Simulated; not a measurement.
**CH4AlCl2N: one molecule under many settings**

How do the results and run time of CH4AlCl2N respond when the settings are drawn wide?

Computed with an electronic-structure code, Gaussian basis. Level: the settings change from run to run.

## 1. The geometry

An earlier PBE0-D4 in a triple-zeta def2 set relaxation fixed the geometry.

SMILES `C[NH][Al]([Cl])[Cl]`, 9 atoms, charge 0, spin multiplicity 1.

Atoms are counted from 1 here; the program's logs count them from 0.

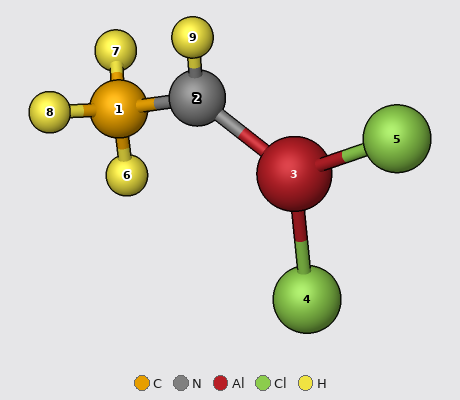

The structure; carbon amber, nitrogen grey, aluminium red, chlorine green, hydrogen yellow; atoms are numbered from 1 in the order of the file.

## 2. revPBE0/6-31++G**

Input file in.yaml:

```yaml
crystal:
  periodic: [false, false, false]
  atoms:
    - {symbol: C, position_ang: [-0.551199, -0.601323, 1.053946]}
    - {symbol: N, position_ang: [0.315977, 0.330627, 0.361106]}
    - {symbol: Al, position_ang: [0.532208, 0.545909, -1.360516]}
    - {symbol: Cl, position_ang: [-0.544187, -0.630925, -2.701582]}
    - {symbol: Cl, position_ang: [1.867763, 1.980649, -2.065746]}
    - {symbol: H, position_ang: [-1.099168, -1.207674, 0.330256]}
    - {symbol: H, position_ang: [-1.291390, -0.087738, 1.677117]}
    - {symbol: H, position_ang: [0.012852, -1.287637, 1.694859]}
    - {symbol: H, position_ang: [0.845645, 0.911714, 0.993459]}
basis:
  gaussian: {orbitals: "6-31++G**"}
hamiltonian: {xc: {name: revPBE0}}
output: {forces: true}
```

Command:

```sh
$ dft run in.yaml --threads 4 --pin off --events-out ev --progress --plain --max-ram 10444MiB
```

What it wrote:

```text
Functional definition: revPBE0
  name "revPBE0"
  cite "Zhang & Yang, Phys. Rev. Lett. 80, 890 (1998) doi:10.1103/PhysRevLett.80.890"
  cite "Adamo & Barone, J. Chem. Phys. 110, 6158 (1999) doi:10.1063/1.478522"
  cite "Perdew, Burke & Ernzerhof, Phys. Rev. Lett. 77, 3865 (1996) doi:10.1103/PhysRevLett.77.3865"
  parameter a = 0.25
  parameter kappa = 1.245
  parameter beta = 0.06672455060314922
  exchange = (1 - a)*pbe_x(kappa = kappa, mu = beta*pi^2/3) + a*exact_x
  correlation = pbe_c(beta = beta)
1140 factors; integrals over basis functions are off by at most 6.8e-4 eV
mean field evaluation 1: about -34222.1310 eV, gradient 6.5e1 eV
mean field evaluation 2: about -34201.3315 eV, gradient 1.1e2 eV
mean field evaluation 4: about -34231.4108 eV, gradient 5.8e0 eV
mean field evaluation 8: about -34231.6218 eV, gradient 1.9e-1 eV
mean field evaluation 16: about -34231.6219 eV, gradient 5.4e-5 eV
mean field -34231.62193048 eV, -1257.9889029186 hartree, gradient 5.4e-5 eV, S^2 0.000000; 0 other end points of the search recorded, 0 dependent functions left out
the calculation of the forces begins
reference -34231.62201266 eV, -1257.9889059386 hartree; 32, 32 occupied and 99, 99 virtual orbitals, 1140 factors
Total energy: -34231.62201266 eV, -1257.9889059386 hartree
Atom 0 at    -0.551199    -0.601323     1.053946 Å, force    -0.145690    -0.156393     0.106718 eV/Å
Atom 1 at     0.315977     0.330627     0.361106 Å, force     0.039019     0.045246     0.303266 eV/Å
Atom 2 at     0.532208     0.545909    -1.360516 Å, force     0.036711     0.036680    -0.269800 eV/Å
Atom 3 at    -0.544187    -0.630925    -2.701582 Å, force    -0.133914    -0.147330    -0.196539 eV/Å
Atom 4 at     1.867763     1.980649    -2.065746 Å, force     0.176213     0.189922    -0.097885 eV/Å
Atom 5 at    -1.099168    -1.207674     0.330256 Å, force    -0.046127    -0.050019    -0.027228 eV/Å
Atom 6 at    -1.291390    -0.087738     1.677117 Å, force    -0.057706     0.049010     0.045808 eV/Å
Atom 7 at     0.012852    -1.287637     1.694859 Å, force     0.052701    -0.053286     0.046929 eV/Å
Atom 8 at     0.845645     0.911714     0.993459 Å, force     0.078793     0.086170     0.088730 eV/Å
Dipole moment:    -0.070859    -0.070642     0.549283 e Å
```

It took 1.8 s on 4 threads of Arm Neoverse V2, shared host; peak memory 0.44 GiB.

Largest force 0.309 eV/Å, dipole 2.68 D.

## 3. BHLYP/def2-TZVPP

Options: atoms shaken by 0.15 Å, D4 dispersion.

Input file in.yaml:

```yaml
crystal:
  periodic: [false, false, false]
  atoms:
    - {symbol: C, position_ang: [-0.355155, -0.432722, 1.222043]}
    - {symbol: N, position_ang: [0.443882, 0.411177, 0.323673]}
    - {symbol: Al, position_ang: [0.268764, 0.520556, -1.394937]}
    - {symbol: Cl, position_ang: [-0.433768, -0.643319, -2.367594]}
    - {symbol: Cl, position_ang: [1.977401, 1.929348, -1.998354]}
    - {symbol: H, position_ang: [-1.024029, -1.363959, 0.572287]}
    - {symbol: H, position_ang: [-1.221674, -0.040680, 1.752821]}
    - {symbol: H, position_ang: [-0.264838, -1.199659, 2.043725]}
    - {symbol: H, position_ang: [0.814109, 1.109415, 0.793425]}
basis:
  gaussian: {orbitals: def2-TZVPP}
hamiltonian: {xc: {name: BHLYP}, dispersion: d4}
output: {forces: true}
```

Same command.

What it wrote:

```text
Functional definition: BHLYP
  name "BHLYP"
  cite "Becke, J. Chem. Phys. 98, 1372 (1993) doi:10.1063/1.464304"
  cite "Becke, Phys. Rev. A 38, 3098 (1988) doi:10.1103/PhysRevA.38.3098"
  cite "Lee, Yang & Parr, Phys. Rev. B 37, 785 (1988) doi:10.1103/PhysRevB.37.785"
  parameter a = 0.5
  exchange = (1 - a)*b88_x + a*exact_x
  correlation = lyp_c
1619 factors; their error is unknown
mean field evaluation 1: about -34228.6668 eV, gradient 5.5e1 eV
mean field evaluation 2: about -34225.9718 eV, gradient 6.3e1 eV
mean field evaluation 4: about -34234.7084 eV, gradient 2.3e0 eV
mean field evaluation 8: about -34234.7187 eV, gradient 3.2e-2 eV
mean field evaluation 16: about -34234.8951 eV, gradient 1.2e-4 eV
mean field -34234.89505520 eV, -1258.1091880331 hartree, gradient 3.7e-5 eV, S^2 0.000000; 0 other end points of the search recorded, 0 dependent functions left out
the calculation of the forces begins
reference -34234.89525417 eV, -1258.1091953453 hartree; 32, 32 occupied and 212, 212 virtual orbitals, 1619 factors
Total energy: -34235.20107932 eV, -1258.1204342122 hartree
Atom 0 at    -0.355155    -0.432722     1.222043 Å, force    -4.868485    -4.365793    -1.397759 eV/Å
Atom 1 at     0.443882     0.411177     0.323673 Å, force    -2.925315    -4.780980     0.283359 eV/Å
Atom 2 at     0.268764     0.520556    -1.394937 Å, force     9.898947    12.973215     9.599719 eV/Å
Atom 3 at    -0.433768    -0.643319    -2.367594 Å, force    -7.780156   -12.162610   -10.681011 eV/Å
Atom 4 at     1.977401     1.929348    -1.998354 Å, force    -1.735441    -1.028663     0.251162 eV/Å
Atom 5 at    -1.024029    -1.363959     0.572287 Å, force     1.974773     3.054464     1.033888 eV/Å
Atom 6 at    -1.221674    -0.040680     1.752821 Å, force     0.003752     1.581317    -0.821756 eV/Å
Atom 7 at    -0.264838    -1.199659     2.043725 Å, force     3.094426     0.969434    -0.752113 eV/Å
Atom 8 at     0.814109     1.109415     0.793425 Å, force     2.337499     3.759615     2.484512 eV/Å
Dipole moment:    -0.645723    -0.247782     0.205422 e Å
```

Run time: 3.8 s. Hardware: 4 threads of Arm Neoverse V2, shared host; peak memory 0.77 GiB.

Largest force 18.933 eV/Å, dipole 3.47 D.

## 4. SPW92/6-31G

This run has atoms shaken by 0.03 Å.

Input file in.yaml:

```yaml
crystal:
  periodic: [false, false, false]
  atoms:
    - {symbol: C, position_ang: [-0.547858, -0.611692, 1.091935]}
    - {symbol: N, position_ang: [0.321513, 0.308566, 0.381879]}
    - {symbol: Al, position_ang: [0.546446, 0.549797, -1.327740]}
    - {symbol: Cl, position_ang: [-0.569808, -0.663370, -2.680535]}
    - {symbol: Cl, position_ang: [1.875822, 1.964279, -2.067536]}
    - {symbol: H, position_ang: [-1.083954, -1.224202, 0.362577]}
    - {symbol: H, position_ang: [-1.279356, -0.108438, 1.678973]}
    - {symbol: H, position_ang: [0.004818, -1.261584, 1.649246]}
    - {symbol: H, position_ang: [0.823855, 0.908166, 1.025520]}
basis:
  gaussian: {orbitals: 6-31G}
hamiltonian: {xc: {name: SPW92}}
```

The command is unchanged.

What it wrote:

```text
Functional definition: SPW92
  name "SPW92"
  cite "Dirac, Proc. Camb. Phil. Soc. 26, 376 (1930) doi:10.1017/S0305004100016108"
  cite "Slater, Phys. Rev. 81, 385 (1951) doi:10.1103/PhysRev.81.385"
  cite "Perdew & Wang, Phys. Rev. B 45, 13244 (1992) doi:10.1103/PhysRevB.45.13244"
  exchange = slater_x
  correlation = pw_c
805 factors; integrals over basis functions are off by at most 1.8e-4 eV
mean field evaluation 1: about -34091.8003 eV, gradient 6.8e1 eV
mean field evaluation 2: about -34037.1310 eV, gradient 1.4e2 eV
mean field evaluation 4: about -34102.2478 eV, gradient 1.2e1 eV
mean field evaluation 8: about -34102.6773 eV, gradient 3.9e-1 eV
mean field evaluation 16: about -34102.6777 eV, gradient 8.4e-6 eV
mean field -34102.67773905 eV, -1253.2502912850 hartree, gradient 8.5e-6 eV, S^2 0.000000; 0 other end points of the search recorded, 0 dependent functions left out
reference -34102.67777576 eV, -1253.2502926340 hartree; 32, 32 occupied and 33, 33 virtual orbitals, 805 factors
Total energy: -34102.67777576 eV, -1253.2502926340 hartree
```

It took 0.4 s on 4 threads of Arm Neoverse V2, shared host; peak memory 0.44 GiB.

## 5. B97/cc-pVDZ

This run has the search for lower states set to off.

Input file in.yaml:

```yaml
crystal:
  periodic: [false, false, false]
  atoms:
    - {symbol: C, position_ang: [-0.551199, -0.601323, 1.053946]}
    - {symbol: N, position_ang: [0.315977, 0.330627, 0.361106]}
    - {symbol: Al, position_ang: [0.532208, 0.545909, -1.360516]}
    - {symbol: Cl, position_ang: [-0.544187, -0.630925, -2.701582]}
    - {symbol: Cl, position_ang: [1.867763, 1.980649, -2.065746]}
    - {symbol: H, position_ang: [-1.099168, -1.207674, 0.330256]}
    - {symbol: H, position_ang: [-1.291390, -0.087738, 1.677117]}
    - {symbol: H, position_ang: [0.012852, -1.287637, 1.694859]}
    - {symbol: H, position_ang: [0.845645, 0.911714, 0.993459]}
basis:
  gaussian: {orbitals: cc-pVDZ}
hamiltonian: {xc: {name: B97}}
scf: {lower_state_search: off}
```

The command is unchanged.

What it wrote:

```text
Functional definition: B97
  name "B97"
  cite "Becke, J. Chem. Phys. 107, 8554 (1997) doi:10.1063/1.475007"
  parameter cx = 0.1943
  parameter cx0 = 0.8094
  parameter cx1 = 0.5073
  parameter cx2 = 0.7481
  parameter css0 = 0.1737
  parameter css1 = 2.3487
  parameter css2 = -2.4868
  parameter cos0 = 0.9454
  parameter cos1 = 0.7471
  parameter cos2 = -4.5961
  exchange = spin_sum(e_x_unif_s*poly(b97_u_x, cx0, cx1, cx2)) + cx*exact_x
  correlation = spin_sum(e_c_pw_same_spin*poly(b97_u_same, css0, css1, css2))
      + integral(e_c_pw_opposite_spin*poly(b97_u_opposite, cos0, cos1, cos2))
these checks for a lower state are left out or cut short: stability, starts, cluster_reference, orbital_swaps, neighbouring_geometries, increment
1010 factors; integrals over basis functions are off by at most 7.9e-4 eV
mean field evaluation 1: about -34226.9462 eV, gradient 5.6e1 eV
mean field evaluation 2: about -34207.9895 eV, gradient 1.0e2 eV
mean field evaluation 4: about -34234.0537 eV, gradient 5.0e0 eV
mean field evaluation 8: about -34234.2658 eV, gradient 3.1e-1 eV
mean field evaluation 16: about -34234.2661 eV, gradient 4.2e-5 eV
mean field -34234.26608033 eV, -1258.0860736330 hartree, gradient 2.3e-6 eV, S^2 0.000000; 0 other end points of the search recorded, 0 dependent functions left out
reference -34234.26610520 eV, -1258.0860745471 hartree; 32, 32 occupied and 70, 70 virtual orbitals, 1010 factors
Total energy: -34234.26610520 eV, -1258.0860745471 hartree
Checks for a lower state left out: stability, starts, cluster_reference, orbital_swaps, neighbouring_geometries, increment
```

Run time: 1.3 s. Hardware: 4 threads of Arm Neoverse V2, shared host; peak memory 0.44 GiB.

## 6. HSE06/def2-mTZVPP

Set apart from the defaults: density fitting with cc-pVTZ-jkfit, a point charge of 0.50 e beside it, D4 dispersion, relativity set to scalar, the search for lower states set to off.

in.yaml, as its differences from that of step 5:

```diff
@@ -13,4 +13,4 @@
 basis:
-  gaussian: {orbitals: cc-pVDZ}
-hamiltonian: {xc: {name: B97}}
+  gaussian: {orbitals: def2-mTZVPP, fitting: {mean_field: cc-pVTZ-jkfit}, point_charges: [{charge: 0.50, position_ang: [4.688, -0.311, 0.606]}]}
+hamiltonian: {xc: {name: HSE06}, dispersion: d4, pseudopotentials: {relativity: scalar}}
 scf: {lower_state_search: off}
```

The command is unchanged.

What it wrote:

```text
Functional definition: HSE06
  name "HSE06"
  cite "Heyd, Scuseria & Ernzerhof, J. Chem. Phys. 118, 8207 (2003) doi:10.1063/1.1564060"
  cite "Krukau, Vydrov, Izmaylov & Scuseria, J. Chem. Phys. 125, 224106 (2006) doi:10.1063/1.2404663"
  cite "Heyd & Scuseria, J. Chem. Phys. 120, 7274 (2004) doi:10.1063/1.1668634"
  cite "Ernzerhof & Perdew, J. Chem. Phys. 109, 3313 (1998) doi:10.1063/1.476928"
  cite "Perdew, Burke & Ernzerhof, Phys. Rev. Lett. 77, 3865 (1996) doi:10.1103/PhysRevLett.77.3865"
  parent pbe
  parameter a = 0.25
  parameter omega = 0.11/bohr
  # The whole range is PBE's own exchange, as in plane waves. The composition of these papers is wPBEh.
  exchange = pbe_x - a*pbe_x_sr(omega) + a*exact_x_sr(omega)
  correlation = pbe_c
these checks for a lower state are left out or cut short: stability, starts, cluster_reference, orbital_swaps, neighbouring_geometries, increment
641 factors; integrals over basis functions are off by at most 2.6e-1 eV
641 factors; integrals over basis functions are off by at most 1.8e-7 eV
mean field evaluation 1: about -34297.3085 eV, gradient 6.3e1 eV
mean field evaluation 2: about -34272.1411 eV, gradient 1.1e2 eV
mean field evaluation 4: about -34305.5564 eV, gradient 6.7e0 eV
mean field evaluation 8: about -34305.6519 eV, gradient 8.9e-2 eV
mean field evaluation 16: about -34305.6520 eV, gradient 8.1e-6 eV
mean field -34305.65196178 eV, -1260.7094563892 hartree, gradient 2.6e-6 eV, S^2 0.000000; 0 other end points of the search recorded, 0 dependent functions left out
reference -34305.65200231 eV, -1260.7094578788 hartree; 32, 32 occupied and 107, 107 virtual orbitals, 641 factors
Total energy: -34305.82998201 eV, -1260.7159985122 hartree
Relativity: scalar
Checks for a lower state left out: stability, starts, cluster_reference, orbital_swaps, neighbouring_geometries, increment
```

Wall time 0.9 s (4 threads of Arm Neoverse V2, shared host); peak memory 0.44 GiB.

## 7. HSE06/6-31G

This run has density fitting with def2-universal-jkfit, D4 dispersion, the search for lower states set to off.

in.yaml, as its differences from that of step 6:

```diff
@@ -13,4 +13,5 @@
 basis:
-  gaussian: {orbitals: def2-mTZVPP, fitting: {mean_field: cc-pVTZ-jkfit}, point_charges: [{charge: 0.50, position_ang: [4.688, -0.311, 0.606]}]}
-hamiltonian: {xc: {name: HSE06}, dispersion: d4, pseudopotentials: {relativity: scalar}}
+  gaussian: {orbitals: 6-31G, fitting: {mean_field: def2-universal-jkfit}}
+hamiltonian: {xc: {name: HSE06}, dispersion: d4}
 scf: {lower_state_search: off}
+output: {forces: true}
```

Launched as before.

What it wrote:

```text
Functional definition: HSE06
  name "HSE06"
  cite "Heyd, Scuseria & Ernzerhof, J. Chem. Phys. 118, 8207 (2003) doi:10.1063/1.1564060"
  cite "Krukau, Vydrov, Izmaylov & Scuseria, J. Chem. Phys. 125, 224106 (2006) doi:10.1063/1.2404663"
  cite "Heyd & Scuseria, J. Chem. Phys. 120, 7274 (2004) doi:10.1063/1.1668634"
  cite "Ernzerhof & Perdew, J. Chem. Phys. 109, 3313 (1998) doi:10.1063/1.476928"
  cite "Perdew, Burke & Ernzerhof, Phys. Rev. Lett. 77, 3865 (1996) doi:10.1103/PhysRevLett.77.3865"
  parent pbe
  parameter a = 0.25
  parameter omega = 0.11/bohr
  # The whole range is PBE's own exchange, as in plane waves. The composition of these papers is wPBEh.
  exchange = pbe_x - a*pbe_x_sr(omega) + a*exact_x_sr(omega)
  correlation = pbe_c
these checks for a lower state are left out or cut short: stability, starts, cluster_reference, orbital_swaps, neighbouring_geometries, increment
608 factors; integrals over basis functions are off by at most 4.2e-2 eV
608 factors; integrals over basis functions are off by at most 1.8e-7 eV
mean field evaluation 1: about -34213.3518 eV, gradient 5.4e1 eV
mean field evaluation 2: about -34192.5183 eV, gradient 1.0e2 eV
mean field evaluation 4: about -34220.1414 eV, gradient 5.1e0 eV
mean field evaluation 8: about -34220.2211 eV, gradient 5.7e-2 eV
mean field evaluation 16: about -34220.2211 eV, gradient 8.8e-7 eV
mean field -34220.22113181 eV, -1257.5699312951 hartree, gradient 8.8e-7 eV, S^2 0.000000; 0 other end points of the search recorded, 0 dependent functions left out
the calculation of the forces begins
reference -34220.22117044 eV, -1257.5699327146 hartree; 32, 32 occupied and 33, 33 virtual orbitals, 608 factors
Total energy: -34220.39915014 eV, -1257.5764733480 hartree
Atom 0 at    -0.551199    -0.601323     1.053946 Å, force    -0.246030    -0.265447     0.079714 eV/Å
Atom 1 at     0.315977     0.330627     0.361106 Å, force     0.100701     0.112811     0.344879 eV/Å
Atom 2 at     0.532208     0.545909    -1.360516 Å, force    -0.140851    -0.142194     0.921063 eV/Å
Atom 3 at    -0.544187    -0.630925    -2.701582 Å, force    -0.796791    -0.871551    -0.962617 eV/Å
Atom 4 at     1.867763     1.980649    -2.065746 Å, force     0.995618     1.070398    -0.508167 eV/Å
Atom 5 at    -1.099168    -1.207674     0.330256 Å, force    -0.062509    -0.067820    -0.033911 eV/Å
Atom 6 at    -1.291390    -0.087738     1.677117 Å, force    -0.034972     0.058193     0.030185 eV/Å
Atom 7 at     0.012852    -1.287637     1.694859 Å, force     0.060268    -0.030058     0.031225 eV/Å
Atom 8 at     0.845645     0.911714     0.993459 Å, force     0.124567     0.135668     0.097630 eV/Å
Dipole moment:    -0.097217    -0.097295     0.725531 e Å
Checks for a lower state left out: stability, starts, cluster_reference, orbital_swaps, neighbouring_geometries, increment
```

It took 0.6 s on 4 threads of Arm Neoverse V2, shared host; peak memory 0.44 GiB.

Largest force 1.548 eV/Å, dipole 3.55 D.

## 8. B97M-V/STO-3G

Set apart from the defaults: multiplicity 3, density fitting with cc-pVTZ-jkfit, high accuracy, the search for lower states set to light.

in.yaml, as its differences from that of step 7:

```diff
@@ -13,5 +13,7 @@
 basis:
-  gaussian: {orbitals: 6-31G, fitting: {mean_field: def2-universal-jkfit}}
-hamiltonian: {xc: {name: HSE06}, dispersion: d4}
-scf: {lower_state_search: off}
+  gaussian: {orbitals: STO-3G, fitting: {mean_field: cc-pVTZ-jkfit}}
+magnetization: {spin_polarized: true, initial_magnetization: 2}
+hamiltonian: {xc: {name: B97M-V}}
+accuracy: high
+scf: {lower_state_search: light}
 output: {forces: true}
```

Launched as before.

What it wrote:

```text
Functional definition: B97M-V
  name "B97M-V"
  cite "Mardirossian & Head-Gordon, J. Chem. Phys. 142, 074111 (2015) doi:10.1063/1.4907719"
  cite "Becke, J. Chem. Phys. 107, 8554 (1997) doi:10.1063/1.475007"
  cite "Vydrov & Van Voorhis, J. Chem. Phys. 133, 244103 (2010) doi:10.1063/1.3521275"
  # Of w^i u^j: cxij and so on, Table III.
  parameter cx00 = 1.000
  parameter cx01 = 1.308
  parameter cx02 = 1.901
  parameter cx10 = 0.416
  parameter cx11 = 3.070
  parameter css00 = 1.000
  parameter css02 = -1.855
  parameter css10 = -5.668
  parameter css32 = -20.497
  parameter css42 = -20.364
  parameter cos00 = 1.000
  parameter cos01 = 1.573
  parameter cos03 = -6.298
  parameter cos10 = 2.535
  parameter cos32 = -6.427
  parameter b = 6.0
  parameter c = 0.01
  gx(w, u) = cx00 + cx01*u + cx02*u^2 + (cx10 + cx11*u)*w
  gss(w, u) = css00 + css02*u^2 + css10*w + (css32*w^3 + css42*w^4)*u^2
  gos(w, u) = cos00 + cos01*u + cos03*u^3 + cos10*w + cos32*w^3*u^2
  exchange = spin_sum(e_x_unif_s*gx(b97_w, b97_u_x))
  correlation = spin_sum(e_c_pw_mod_same_spin*gss(b97_w, b97_u_same))
      + integral(e_c_pw_mod_opposite_spin*gos(b97_w_opposite, b97_u_opposite)) + vv10(b, c)
641 factors; integrals over basis functions are off by at most 8.1e-4 eV
mean field evaluation 1: about -33843.6946 eV, gradient 1.5e1 eV
mean field evaluation 2: about -33833.0059 eV, gradient 3.7e1 eV
mean field evaluation 4: about -33846.1718 eV, gradient 8.3e-1 eV
mean field evaluation 8: about -33846.1854 eV, gradient 1.5e-1 eV
mean field evaluation 16: about -33846.1856 eV, gradient 7.6e-5 eV
mean field evaluation 32: about -33840.7893 eV, gradient 1.7e1 eV
mean field evaluation 64: about -33845.5677 eV, gradient 6.8e-4 eV
mean field -33846.18558819 eV, -1243.8243785975 hartree, gradient 5.6e-8 eV, S^2 2.002544; 10 other end points of the search recorded, 0 dependent functions left out
the calculation of the forces begins
reference -33846.18559185 eV, -1243.8243787317 hartree; 33, 31 occupied and 8, 10 virtual orbitals, 641 factors
Total energy: -33846.18559185 eV, -1243.8243787317 hartree
Atom 0 at    -0.551199    -0.601323     1.053946 Å, force    -1.249503    -1.349597     1.192669 eV/Å
Atom 1 at     0.315977     0.330627     0.361106 Å, force    -1.246591    -1.322586     2.632950 eV/Å
Atom 2 at     0.532208     0.545909    -1.360516 Å, force     0.348579     0.348447    -3.404072 eV/Å
Atom 3 at    -0.544187    -0.630925    -2.701582 Å, force    -1.882653    -2.056588    -1.940853 eV/Å
Atom 4 at     1.867763     1.980649    -2.065746 Å, force     2.395927     2.573838    -1.024840 eV/Å
Atom 5 at    -1.099168    -1.207674     0.330256 Å, force    -0.012587    -0.017699    -0.474032 eV/Å
Atom 6 at    -1.291390    -0.087738     1.677117 Å, force    -0.101268     0.242629     0.318027 eV/Å
Atom 7 at     0.012852    -1.287637     1.694859 Å, force     0.243403    -0.076646     0.323936 eV/Å
Atom 8 at     0.845645     0.911714     0.993459 Å, force     1.504693     1.658201     2.376214 eV/Å
Dipole moment:    -0.238194    -0.240849     1.584774 e Å
```

It took 42 s on 4 threads of Arm Neoverse V2, shared host; peak memory 0.93 GiB.

Largest force 3.663 eV/Å, dipole 7.78 D, ⟨S²⟩ 2.003.

(Part 1 of 2 ends here.)
